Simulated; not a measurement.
# ClH4NOSSi: inputs that go wrong

3 inputs were typed for ClH4NOSSi. Each is run as it stands; the log then has to tell whether the result can be used.

The runs use an electronic-structure code, Gaussian basis; the settings change from run to run.

## Step 1: The relaxed structure

An earlier PBE0-D4 in a triple-zeta def2 set relaxation fixed the geometry.

9 atoms, charge 0, spin multiplicity 1.

Atoms are counted from 1 here; the program's logs count them from 0.

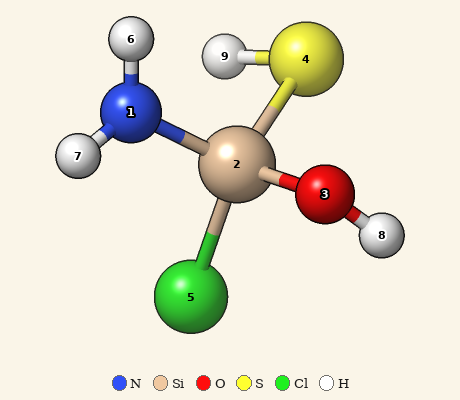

The structure; nitrogen blue, silicon light orange, oxygen red, sulfur yellow, chlorine green, hydrogen white; atoms are numbered from 1 in the order of the file.

Coordinates:

```
N     0.78163    1.07879    0.53486
Si   -0.17158   -0.23525    0.07834
O     0.39533   -1.66652    0.62243
S    -0.25369   -0.39004   -2.03548
Cl   -2.03430    0.07620    0.89551
H     1.65468    1.26282    0.06969
H     0.74535    1.45664    1.46706
H    -0.17734   -2.43196    0.54316
H    -0.85158    0.80301   -2.19267
```

## Step 2: Attempt 1

Contents of in.yaml:

```yaml
crystal:
  periodic: [false, false, false]
  atoms:
    - {symbol: N, position_ang: [0.781626, 1.078789, 0.534858]}
    - {symbol: Si, position_ang: [-0.171580, -0.235253, 0.078341]}
    - {symbol: O, position_ang: [0.395332, -1.666522, 0.622429]}
    - {symbol: S, position_ang: [-0.253693, -0.390038, -2.035482]}
    - {symbol: Cl, position_ang: [-2.034300, 0.076205, 0.895515]}
    - {symbol: H, position_ang: [1.654681, 1.262819, 0.069695]}
    - {symbol: H, position_ang: [0.745348, 1.456645, 1.467060]}
    - {symbol: H, position_ang: [-0.177338, -2.431956, 0.543156]}
    - {symbol: H, position_ang: [-0.851577, 0.803012, -2.192672]}
basis:
  gaussian: {orbitals: 6-31G, final_grid: {core_spheres: 1, valence_spheres: 1, degree: 5}}
hamiltonian: {xc: {name: wB97M-V}}
output: {forces: true}
```

The run is started by

```
> dft run in.yaml --threads 4 --pin off --events-out ev --progress --plain --max-ram 10444MiB
```

Log, cut to the lines that bear on the results:

```text
Functional definition: wB97M-V
  name "wB97M-V"
  cite "Mardirossian & Head-Gordon, J. Chem. Phys. 144, 214110 (2016) doi:10.1063/1.4952647"
  cite "Becke, J. Chem. Phys. 107, 8554 (1997) doi:10.1063/1.475007"
  cite "Vydrov & Van Voorhis, J. Chem. Phys. 133, 244103 (2010) doi:10.1063/1.3521275"
  # Of w^i u^j: cxij and so on, Table III.
[...]
  gx(w, u) = 1 - cx + cx01*u + cx10*w
  gss(w, u) = css00 + css04*u^4 + css10*w + css20*w^2 + css43*w^4*u^3
  gos(w, u) = cos00 + cos10*w + (cos20 + cos21*u)*w^2 + (cos60 + cos61*u)*w^6
[...]
      + integral(e_c_pw_mod_opposite_spin*gos(b97_w_opposite, b97_u_opposite)) + vv10(b, c)
755 factors; integrals over basis functions are off by at most 2.7e-4 eV
282 factors; integrals over basis functions are off by at most 3.5e-6 eV
[...]
mean field -34812.95123607 eV, -1279.3523608598 hartree, gradient 7.3e-5 eV, S^2 0.000000; 0 other end points of the search recorded, 0 dependent functions left out
[...]
reference -34812.95128193 eV, -1279.3523625451 hartree; 33, 33 occupied and 32, 32 virtual orbitals, 755 factors
Total energy: -34812.95128193 eV, -1279.3523625451 hartree
Atom 0 at     0.781626     1.078789     0.534858 Å, force     0.654579    -2.938753     0.932837 eV/Å
Atom 1 at    -0.171580    -0.235253     0.078341 Å, force     5.119634     1.102612     1.696506 eV/Å
Atom 2 at     0.395332    -1.666522     0.622429 Å, force    -4.203453    -0.118504    -2.131061 eV/Å
Atom 3 at    -0.253693    -0.390038    -2.035482 Å, force     0.546592    -1.033276     0.980369 eV/Å
Atom 4 at    -2.034300     0.076205     0.895515 Å, force    -0.671085     0.075222     0.102060 eV/Å
Atom 5 at     1.654681     1.262819     0.069695 Å, force    -3.491518    -0.260894     1.242416 eV/Å
Atom 6 at     0.745348     1.456645     1.467060 Å, force    -0.148599    -1.072729    -3.595219 eV/Å
Atom 7 at    -0.177338    -2.431956     0.543156 Å, force     2.687251     2.902103     0.954495 eV/Å
Atom 8 at    -0.851577     0.803012    -2.192672 Å, force    -0.493402     1.344219    -0.182403 eV/Å
Dipole moment:     0.262851     0.238797     0.102234 e Å
```

Run time: 1.4 s. Hardware: 4 threads of AMD EPYC 9R45, shared host.

Diagnosis: It ended without an error, which proves nothing about the input. The integration grid is far too coarse. Its energy carries the error of the grid. Fix: drop final_grid and take the default grid.

## Step 3: Attempt 2

Contents of in.yaml:

```yaml
crystal:
  periodic: [false, false, false]
  atoms:
    - {symbol: N, position_ang: [0.781626, 1.078789, 0.534858]}
    - {symbol: Si, position_ang: [-0.171580, -0.235253, 0.078341]}
    - {symbol: O, position_ang: [0.395332, -1.666522, 0.622429]}
    - {symbol: S, position_ang: [-0.253693, -0.390038, -2.035482]}
    - {symbol: Cl, position_ang: [-2.034300, 0.076205, 0.895515]}
    - {symbol: H, position_ang: [1.654681, 1.262819, 0.069695]}
    - {symbol: H, position_ang: [0.745348, 1.456645, 1.467060]}
    - {symbol: H, position_ang: [-0.177338, -2.431956, 0.543156]}
    - {symbol: H, position_ang: [-0.851577, 0.803012, -2.192672]}
basis:
  gaussian: {orbitals: def2-SVPD, fitting: {mean_field: cc-pVTZ-jkfit}, final_grid: {core_spheres: 5, valence_spheres: 4, degree: 11}, nuclear_model: gaussian}
total_charge: -3
magnetization: {spin_polarized: true, initial_magnetization: 1}
hamiltonian: {xc: {name: wB97X}}
accuracy: high
output: {forces: true}
```

The command is unchanged.

Log, cut to the lines that bear on the results:

```text
Functional definition: wB97X
  name "wB97X"
  cite "Chai & Head-Gordon, J. Chem. Phys. 128, 084106 (2008) doi:10.1063/1.2834918"
  cite "Becke, J. Chem. Phys. 107, 8554 (1997) doi:10.1063/1.475007"
[...]
  # The coefficients of nought are those of the uniform gas.
[...]
      + exact_x_lr(omega)
[...]
      + integral(e_c_pw_opposite_spin*poly(b97_u_opposite, 1, cos1, cos2, cos3, cos4))
641 factors; integrals over basis functions are off by at most 2.5e-1 eV
641 factors; integrals over basis functions are off by at most 1.1e-3 eV
[...]
mean field -34818.20286349 eV, -1279.5453546075 hartree, gradient 1.6e-8 eV, S^2 1.159700; 14 other end points of the search recorded, 0 dependent functions left out
[...]
reference -34818.20286233 eV, -1279.5453545650 hartree; 35, 34 occupied and 118, 119 virtual orbitals, 641 factors
Total energy: -34818.20286233 eV, -1279.5453545650 hartree
Atom 0 at     0.781626     1.078789     0.534858 Å, force     0.726739     0.857330     0.152694 eV/Å
Atom 1 at    -0.171580    -0.235253     0.078341 Å, force    -1.431361    -0.279612    -0.633103 eV/Å
Atom 2 at     0.395332    -1.666522     0.622429 Å, force     0.793400    -0.518783     0.385065 eV/Å
Atom 3 at    -0.253693    -0.390038    -2.035482 Å, force     0.217093    -0.000005    -0.292479 eV/Å
Atom 4 at    -2.034300     0.076205     0.895515 Å, force    -0.315599     0.134491     0.236546 eV/Å
Atom 5 at     1.654681     1.262819     0.069695 Å, force     0.154174    -0.100887    -0.110979 eV/Å
Atom 6 at     0.745348     1.456645     1.467060 Å, force    -0.085102    -0.094146     0.170811 eV/Å
Atom 7 at    -0.177338    -2.431956     0.543156 Å, force    -0.061049    -0.134325     0.082884 eV/Å
Atom 8 at    -0.851577     0.803012    -2.192672 Å, force     0.001704     0.135936     0.008561 eV/Å
Dipole moment:     2.185649     1.213676     2.160144 e Å
```

Wall time 13 s (4 threads of AMD EPYC 9R45, shared host); peak memory 0.65 GiB.

**Diagnosis.** The run converged, but a converged run isn't a right one. The charge is far from anything that the molecule holds. The typed spin has to follow the charge. It asks for charge -3; the species has 0. Its energy belongs to another ion. Fix: type the charge that the molecule really has.

## Step 4: Attempt 3

Contents of in.yaml:

```yaml
crystal:
  periodic: [false, false, false]
  atoms:
    - {symbol: N, position_ang: [0.781626, 1.078789, 0.534858]}
    - {symbol: Si, position_ang: [-0.171580, -0.235253, 0.078341]}
    - {symbol: O, position_ang: [0.395332, -1.666522, 0.622429]}
    - {symbol: S, position_ang: [-0.253693, -0.390038, -2.035482]}
    - {symbol: Cl, position_ang: [-2.034300, 0.076205, 0.895515]}
    - {symbol: H, position_ang: [1.654681, 1.262819, 0.069695]}
    - {symbol: H, position_ang: [0.745348, 1.456645, 1.467060]}
    - {symbol: H, position_ang: [-0.177338, -2.431956, 0.543156]}
    - {symbol: H, position_ang: [-0.851577, 0.803012, -2.192672]}
basis:
  gaussian: {orbitals: def2-TZVPPP, point_charges: [{charge: 2.00, position_ang: [4.713, 0.009, -0.746]}]}
hamiltonian: {xc: {name: wPBEh}}
```

The command is unchanged.

Log:

```text
Error: <dir> can't be read: No such file or directory (os error 2)
```

Wall time 0.05 s (4 threads of AMD EPYC 9R45, shared host).

Diagnosis: The run ended at the input check. It says: «<dir> can't be read: No such file or directory (os error 2)» The basis set isn't in the library under that name. Fix: name a listed orbital basis.

## Step 5: How the tries ended

| attempt | level | ended | cause | time |
| --- | --- | --- | --- | --- |
| 1 | wB97M-V/6-31G | converged | the integration grid is far too coarse | 1.4 s |
| 2 | wB97X/def2-SVPD | converged | the charge is far from anything that the molecule holds | 13 s |
| 3 | wPBEh/def2-TZVPPP | refused | the basis set isn't in the library under that name | 0.05 s |

In words: 2 converged, 1 refused. A refusal costs next to no computing time. The dangerous case is the input that converges on a wrong geometry, charge, spin, basis or grid: often only a look at the input shows it.
